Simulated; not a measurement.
## C2H5BSi: geometry relaxation

The run: geometry relaxation of C2H5BSi. Method and program: RKS PBE0-D4/def2-TZVP.

Figures and captions count atoms from 1; the log counts them from 0 in places.

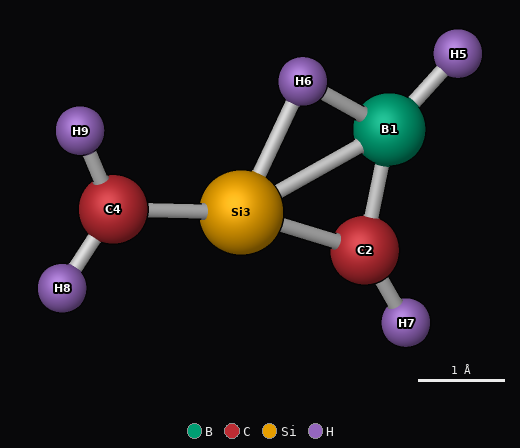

Figure 1. The input geometry (ball-and-stick view, seen at a tilt; atoms are numbered from 1 in the order of the input). Bond lengths as drawn: B–C 1.46 Å, B–H 1.21 to 1.36 Å, B–Si 2.10 Å, C–H 1.09 to 1.10 Å, C–Si 1.71 to 1.76 Å and H–Si 1.69 Å.

**Input**
```yaml
crystal:
  periodic: [false, false, false]
  atoms:
    - {symbol: B, position_ang: [0.105373, 1.424666, -0.860786]}
    - {symbol: C, position_ang: [0.056721, 0.149786, -1.568314]}
    - {symbol: Si, position_ang: [-0.026455, -0.441431, 0.089379]}
    - {symbol: C, position_ang: [-0.121753, -1.377802, 1.517327]}
    - {symbol: H, position_ang: [0.175459, 2.623825, -0.998911]}
    - {symbol: H, position_ang: [0.051590, 1.204144, 0.475309]}
    - {symbol: H, position_ang: [0.069267, -0.191619, -2.606608]}
    - {symbol: H, position_ang: [-0.179998, -2.473216, 1.437543]}
    - {symbol: H, position_ang: [-0.130203, -0.918351, 2.515061]}
basis:
  gaussian: {orbitals: def2-TZVP}
hamiltonian: {xc: pbe0, dispersion: d4}
relax: {f_tol: 0.005, max_steps: 200}
```

Machine: 2 threads of Arm Neoverse V2, 23 GiB of memory available, shared host.

Run as:
```bash
dft run in.yaml --threads 2 --pin off --events-out ev --progress --plain --max-ram 4352MiB
```

**The program's output**
```
Functional definition: PBE0
  name "PBE0"
  cite "Adamo & Barone, J. Chem. Phys. 110, 6158 (1999) doi:10.1063/1.478522"
  cite "Perdew, Burke & Ernzerhof, Phys. Rev. Lett. 77, 3865 (1996) doi:10.1103/PhysRevLett.77.3865"
  parent pbe
  parameter a = 0.25
  parameter kappa = 0.804
  parameter beta = 0.06672455060314922
  exchange = (1 - a)*pbe_x(kappa = kappa, mu = beta*pi^2/3) + a*exact_x
  correlation = pbe_c(beta = beta)
1017 factors; their error is unknown
mean field evaluation 1: about -10688.1837 eV, gradient 7.2e1 eV
mean field evaluation 2: about -10676.8553 eV, gradient 8.8e1 eV
mean field evaluation 4: about -10700.4520 eV, gradient 6.4e0 eV
mean field evaluation 8: about -10700.5720 eV, gradient 1.7e-1 eV
mean field evaluation 16: about -10700.6006 eV, gradient 1.3e-4 eV
mean field -10700.60061466 eV, -393.2398194613 hartree, gradient 7.6e-6 eV, S^2 0.000000; 0 other end points of the search recorded, 0 dependent functions left out
the calculation of the forces begins
reference -10700.60064698 eV, -393.2398206489 hartree; 18, 18 occupied and 142, 142 virtual orbitals, 1017 factors
relax step   1: F+E_penalty+E_count = -10700.74334911 eV  Δ(F+E_penalty+E_count) = +0.000e0 eV  max|allowed force component| = 6.013e-1 eV/Å  Δτ_max = 0.0000 Å  (29 SCF iters, accepted)
these checks for a lower state are left out or cut short: starts, cluster_reference, orbital_swaps, neighbouring_geometries, increment
1017 factors; their error is unknown
mean field -10700.64509802 eV, -393.2414541945 hartree, gradient 7.6e-6 eV, S^2 0.000000; 0 other end points of the search recorded, 0 dependent functions left out
the calculation of the forces begins
reference -10700.64513021 eV, -393.2414553776 hartree; 18, 18 occupied and 142, 142 virtual orbitals, 1017 factors
relax step   2: F+E_penalty+E_count = -10700.78760585 eV  Δ(F+E_penalty+E_count) = -4.426e-2 eV  max|allowed force component| = 2.624e-1 eV/Å  Δτ_max = 0.0280 Å  (33 SCF iters, accepted)
these checks for a lower state are left out or cut short: starts, cluster_reference, orbital_swaps, neighbouring_geometries, increment
1017 factors; their error is unknown
mean field evaluation 32: about -10700.6526 eV, gradient 7.7e-6 eV
mean field -10700.65255758 eV, -393.2417283282 hartree, gradient 7.7e-6 eV, S^2 0.000000; 0 other end points of the search recorded, 0 dependent functions left out
the calculation of the forces begins
reference -10700.65258969 eV, -393.2417295084 hartree; 18, 18 occupied and 142, 142 virtual orbitals, 1017 factors
relax step   3: F+E_penalty+E_count = -10700.79509170 eV  Δ(F+E_penalty+E_count) = -7.486e-3 eV  max|allowed force component| = 9.697e-2 eV/Å  Δτ_max = 0.0273 Å  (33 SCF iters, accepted)
these checks for a lower state are left out or cut short: starts, cluster_reference, orbital_swaps, neighbouring_geometries, increment
1017 factors; their error is unknown
mean field -10700.65273384 eV, -393.2417348056 hartree, gradient 7.2e-6 eV, S^2 0.000000; 0 other end points of the search recorded, 0 dependent functions left out
the calculation of the forces begins
reference -10700.65276595 eV, -393.2417359856 hartree; 18, 18 occupied and 142, 142 virtual orbitals, 1017 factors
relax step   4: F+E_penalty+E_count = -10700.79512556 eV  Δ(F+E_penalty+E_count) = -3.386e-5 eV  max|allowed force component| = 8.022e-2 eV/Å  Δτ_max = 0.0175 Å  (34 SCF iters, accepted)
these checks for a lower state are left out or cut short: starts, cluster_reference, orbital_swaps, neighbouring_geometries, increment
1017 factors; their error is unknown
mean field -10700.65193327 eV, -393.2417053854 hartree, gradient 7.4e-6 eV, S^2 0.000000; 0 other end points of the search recorded, 0 dependent functions left out
the calculation of the forces begins
reference -10700.65196536 eV, -393.2417065647 hartree; 18, 18 occupied and 142, 142 virtual orbitals, 1017 factors
relax step   5: F+E_penalty+E_count = -10700.79440694 eV  Δ(F+E_penalty+E_count) = +7.186e-4 eV  max|allowed force component| = 1.356e-1 eV/Å  Δτ_max = 0.0484 Å  (33 SCF iters, rejected (line search))
these checks for a lower state are left out or cut short: starts, cluster_reference, orbital_swaps, neighbouring_geometries, increment
1017 factors; their error is unknown
mean field -10700.65379807 eV, -393.2417739155 hartree, gradient 7.2e-6 eV, S^2 0.000000; 0 other end points of the search recorded, 0 dependent functions left out
the calculation of the forces begins
reference -10700.65383021 eV, -393.2417750967 hartree; 18, 18 occupied and 142, 142 virtual orbitals, 1017 factors
relax step   6: F+E_penalty+E_count = -10700.79624408 eV  Δ(F+E_penalty+E_count) = -1.119e-3 eV  max|allowed force component| = 1.058e-2 eV/Å  Δτ_max = 0.0210 Å  (34 SCF iters, accepted)
these checks for a lower state are left out or cut short: starts, cluster_reference, orbital_swaps, neighbouring_geometries, increment
1017 factors; their error is unknown
mean field -10700.65381754 eV, -393.2417746311 hartree, gradient 7.3e-6 eV, S^2 0.000000; 0 other end points of the search recorded, 0 dependent functions left out
the calculation of the forces begins
reference -10700.65384970 eV, -393.2417758126 hartree; 18, 18 occupied and 142, 142 virtual orbitals, 1017 factors
relax step   7: F+E_penalty+E_count = -10700.79625376 eV  Δ(F+E_penalty+E_count) = -9.681e-6 eV  max|allowed force component| = 9.240e-3 eV/Å  Δτ_max = 0.0030 Å  (35 SCF iters, accepted)
these checks for a lower state are left out or cut short: starts, cluster_reference, orbital_swaps, neighbouring_geometries, increment
1017 factors; their error is unknown
mean field evaluation 64: about -10700.6538 eV, gradient 1.0e-4 eV
mean field -10700.65382141 eV, -393.2417747730 hartree, gradient 7.3e-6 eV, S^2 0.000000; 0 other end points of the search recorded, 0 dependent functions left out
the calculation of the forces begins
reference -10700.65385356 eV, -393.2417759545 hartree; 18, 18 occupied and 142, 142 virtual orbitals, 1017 factors
relax step   8: F+E_penalty+E_count = -10700.79625966 eV  Δ(F+E_penalty+E_count) = -5.894e-6 eV  max|allowed force component| = 2.916e-3 eV/Å  Δτ_max = 0.0011 Å  (35 SCF iters, accepted)
```

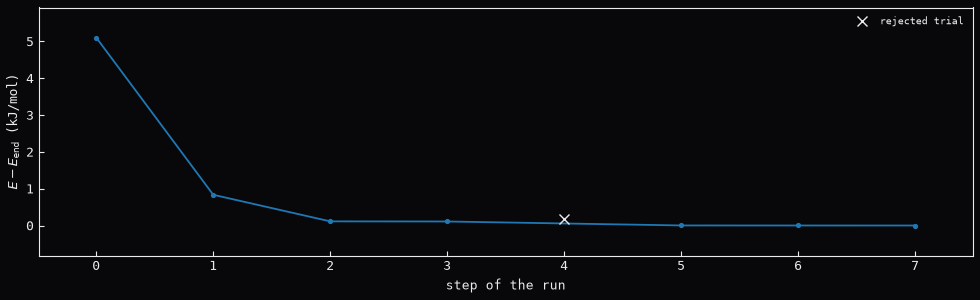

Figure 2. Progress of the relaxation, step by step (the first geometry is step 0 here and step 1 in the log).

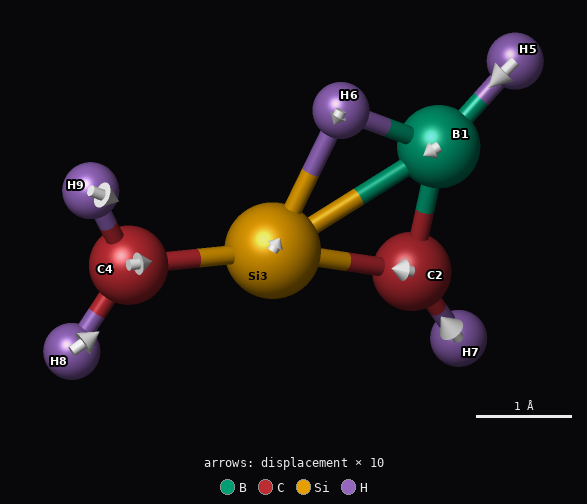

Figure 3. The starting structure with the displacements as white arrows, magnified 10 times (ball-and-stick view, seen at a tilt). The two geometries are laid on each other by the best rigid fit. Over 7 geometry steps the energy falls by 5.11 kJ/mol. Largest force component: 0.6 eV/Å at the start, 0.0029 eV/Å at the end. The line search rejected the trial step at point 4 (counted from 0) and went back. The atom that moves furthest after the best rigid fit is H5 (0.040 Å). Largest moves by element: H 0.040 Å, C 0.029 Å, B 0.019 Å, Si 0.016 Å. Among the contacts that change: Si3–H6 1.692 → 1.659 Å, B1–Si3 2.098 → 2.066 Å, C2–Si3 1.762 → 1.733 Å, B1–H5 1.209 → 1.187 Å. (Atoms are counted from 1 in the order of the input.)

```
1017 factors; their error is unknown
mean field -10700.65382141 eV, -393.2417747730 hartree, gradient 4.4e-5 eV, S^2 0.000000; 1 other end points of the search recorded, 0 dependent functions left out
the calculation of the forces begins
reference -10700.65385356 eV, -393.2417759545 hartree; 18, 18 occupied and 142, 142 virtual orbitals, 1017 factors
Total energy: -10700.79629181 eV, -393.2470104637 hartree
Atom 0 at     0.103849     1.407663    -0.851782 Å, force     0.000019     0.000311    -0.001163 eV/Å
Atom 1 at     0.055809     0.140958    -1.543881 Å, force    -0.000376    -0.000399    -0.001114 eV/Å
Atom 2 at    -0.026123    -0.425736     0.091409 Å, force     0.000334    -0.000827     0.001426 eV/Å
Atom 3 at    -0.121236    -1.361208     1.493865 Å, force     0.000242     0.002916    -0.001187 eV/Å
Atom 4 at     0.172324     2.584661    -0.992210 Å, force     0.000391     0.000227     0.000004 eV/Å
Atom 5 at     0.051324     1.187136     0.471680 Å, force    -0.000547    -0.000423     0.000831 eV/Å
Atom 6 at     0.069405    -0.181785    -2.569266 Å, force     0.000063     0.000491     0.000718 eV/Å
Atom 7 at    -0.178222    -2.439633     1.423111 Å, force    -0.000080    -0.001317     0.000649 eV/Å
Atom 8 at    -0.127130    -0.912053     2.477074 Å, force    -0.000046    -0.000979    -0.000164 eV/Å
Dipole moment:     0.008429     0.093083    -0.107835 e Å
```

**Trajectory as extended XYZ (Å, eV, eV/Å), 8 frames, from step=1 to step=8**
```
9
Properties=species:S:1:pos:R:3:forces:R:3 step=1 energy=-10700.74335
B     0.1054    1.4247   -0.8608   -0.0025  -0.0893  -0.1414
C     0.0567    0.1498   -1.5683   -0.0115   0.0066   0.4041
Si   -0.0265   -0.4414    0.0894    0.0096   0.1829  -0.0839
C    -0.1218   -1.3778    1.5173    0.0019   0.0323  -0.1348
H     0.1755    2.6238   -0.9989   -0.0291  -0.5026   0.0498
H     0.0516    1.2041    0.4753   -0.0023  -0.1843  -0.1964
H     0.0693   -0.1916   -2.6066   -0.0049   0.2118   0.6013
H    -0.1800   -2.4732    1.4375    0.0315   0.5934   0.0659
H    -0.1302   -0.9184    2.5151    0.0073  -0.2509  -0.5645
9
Properties=species:S:1:pos:R:3:forces:R:3 step=2 energy=-10700.78761
B     0.1039    1.4184   -0.8568   -0.0032  -0.1186  -0.0002
C     0.0566    0.1497   -1.5539   -0.0146  -0.0824   0.2624
Si   -0.0282   -0.4362    0.0900    0.0187   0.1781  -0.0760
C    -0.1243   -1.3691    1.5056    0.0164   0.0669  -0.1841
H     0.1736    2.6015   -0.9962   -0.0083  -0.1415   0.0191
H     0.0506    1.1918    0.4705   -0.0051  -0.0625  -0.0548
H     0.0715   -0.1883   -2.5789   -0.0036   0.0729   0.1389
H    -0.1799   -2.4517    1.4283    0.0052   0.1539   0.0363
H    -0.1237   -0.9159    2.4914   -0.0053  -0.0669  -0.1417
9
Properties=species:S:1:pos:R:3:forces:R:3 step=3 energy=-10700.79509
B     0.1067    1.4101   -0.8510   -0.0164  -0.0350   0.0322
C     0.0546    0.1453   -1.5446    0.0059  -0.0770   0.0067
Si   -0.0199   -0.4302    0.0892   -0.0230   0.0970  -0.0105
C    -0.1091   -1.3611    1.4944   -0.0315  -0.0046  -0.0226
H     0.1741    2.5866   -0.9897    0.0009   0.0209  -0.0026
H     0.0524    1.1850    0.4725    0.0146   0.0002  -0.0108
H     0.0607   -0.1889   -2.5660    0.0150   0.0296  -0.0261
H    -0.1752   -2.4383    1.4202    0.0097  -0.0227   0.0232
H    -0.1442   -0.9085    2.4751    0.0248  -0.0084   0.0105
9
Properties=species:S:1:pos:R:3:forces:R:3 step=4 energy=-10700.79513
B     0.1081    1.4071   -0.8529   -0.0238  -0.0142   0.0074
C     0.0539    0.1399   -1.5438    0.0238   0.0342   0.0802
Si   -0.0204   -0.4280    0.0927   -0.0191   0.0154  -0.0696
C    -0.1102   -1.3649    1.4947   -0.0302   0.0453  -0.0003
H     0.1697    2.5846   -0.9939    0.0070  -0.0057   0.0003
H     0.0612    1.1858    0.4683    0.0033   0.0003   0.0462
H     0.0603   -0.1720   -2.5704    0.0027  -0.0534  -0.0659
H    -0.1720   -2.4425    1.4312    0.0084  -0.0307  -0.0208
H    -0.1505   -0.9101    2.4741    0.0280   0.0088   0.0224
9
Properties=species:S:1:pos:R:3:forces:R:3 step=5 energy=-10700.79441 accepted=F
B     0.1000    1.4058   -0.8501    0.0226   0.0228  -0.0014
C     0.0584    0.1403   -1.5434   -0.0185   0.0011  -0.0458
Si   -0.0369   -0.4251    0.0893    0.0476  -0.0215   0.0140
C    -0.1419   -1.3590    1.4901    0.0565   0.0171   0.1356
H     0.1696    2.5819   -0.9893    0.0024   0.0242  -0.0043
H     0.0511    1.1851    0.4728   -0.0244   0.0050  -0.0012
H     0.0809   -0.1817   -2.5684   -0.0176   0.0004  -0.0149
H    -0.1790   -2.4381    1.4240   -0.0238  -0.0153  -0.0057
H    -0.1021   -0.9092    2.4750   -0.0448  -0.0337  -0.0762
9
Properties=species:S:1:pos:R:3:forces:R:3 step=6 energy=-10700.79624
B     0.1042    1.4075   -0.8513    0.0000  -0.0080   0.0016
C     0.0562    0.1411   -1.5441   -0.0012   0.0044  -0.0060
Si   -0.0258   -0.4266    0.0906   -0.0005  -0.0055   0.0106
C    -0.1209   -1.3617    1.4936   -0.0006   0.0088  -0.0067
H     0.1718    2.5845   -0.9919    0.0002   0.0029   0.0017
H     0.0530    1.1859    0.4723   -0.0007   0.0024  -0.0036
H     0.0682   -0.1804   -2.5699    0.0015  -0.0011   0.0003
H    -0.1769   -2.4403    1.4251   -0.0003  -0.0003  -0.0001
H    -0.1296   -0.9099    2.4756    0.0017  -0.0038   0.0023
9
Properties=species:S:1:pos:R:3:forces:R:3 step=7 energy=-10700.79625
B     0.1040    1.4076   -0.8517    0.0001   0.0004  -0.0055
C     0.0558    0.1408   -1.5436   -0.0005  -0.0001   0.0036
Si   -0.0260   -0.4255    0.0919    0.0002  -0.0014  -0.0061
C    -0.1212   -1.3614    1.4940    0.0003   0.0092  -0.0008
H     0.1724    2.5845   -0.9926    0.0003   0.0015   0.0008
H     0.0518    1.1875    0.4717   -0.0007  -0.0013   0.0035
H     0.0689   -0.1819   -2.5690    0.0005   0.0001   0.0010
H    -0.1775   -2.4397    1.4223   -0.0006  -0.0032   0.0037
H    -0.1281   -0.9120    2.4771    0.0005  -0.0053  -0.0002
9
Properties=species:S:1:pos:R:3:forces:R:3 step=8 energy=-10700.79626
B     0.1038    1.4077   -0.8518    0.0000   0.0003  -0.0012
C     0.0558    0.1410   -1.5439   -0.0004  -0.0004  -0.0011
Si   -0.0261   -0.4257    0.0914    0.0003  -0.0008   0.0014
C    -0.1212   -1.3612    1.4939    0.0002   0.0029  -0.0012
H     0.1723    2.5847   -0.9922    0.0004   0.0002   0.0000
H     0.0513    1.1871    0.4717   -0.0005  -0.0004   0.0008
H     0.0694   -0.1818   -2.5693    0.0001   0.0005   0.0007
H    -0.1782   -2.4396    1.4231   -0.0001  -0.0013   0.0006
H    -0.1271   -0.9121    2.4771    0.0000  -0.0010  -0.0002
```

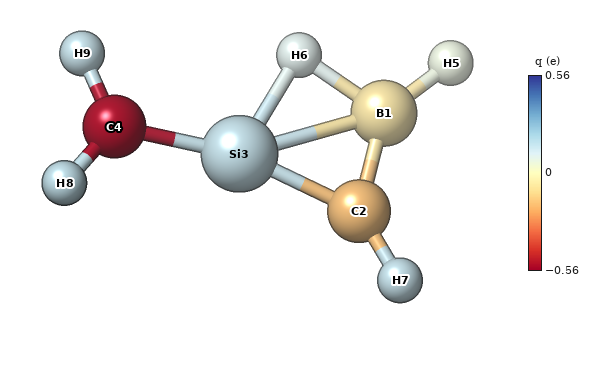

Figure 4. Mulliken charges, as the colour of each atom (ball-and-stick view, seen at a tilt; atoms are numbered from 1 in the order of the input). By element: B −0.08, C −0.53 to −0.18, Si +0.16 and H +0.06 to +0.16 e.

**Results in brief**

| quantity | value |
| --- | --- |
| outcome | converged |
| total energy | −10700.7963 eV |
| mean-field energy | −10700.6539 eV |
| dispersion energy | −0.1424 eV |
| SCF solution under orbital rotations | stable |
| largest force (length of the vector) at the end | 0.003 eV/Å |
| dipole moment | 0.69 D |
| wall time | 25 s (CPU time 48 s) |
| peak memory | 0.32 GiB |
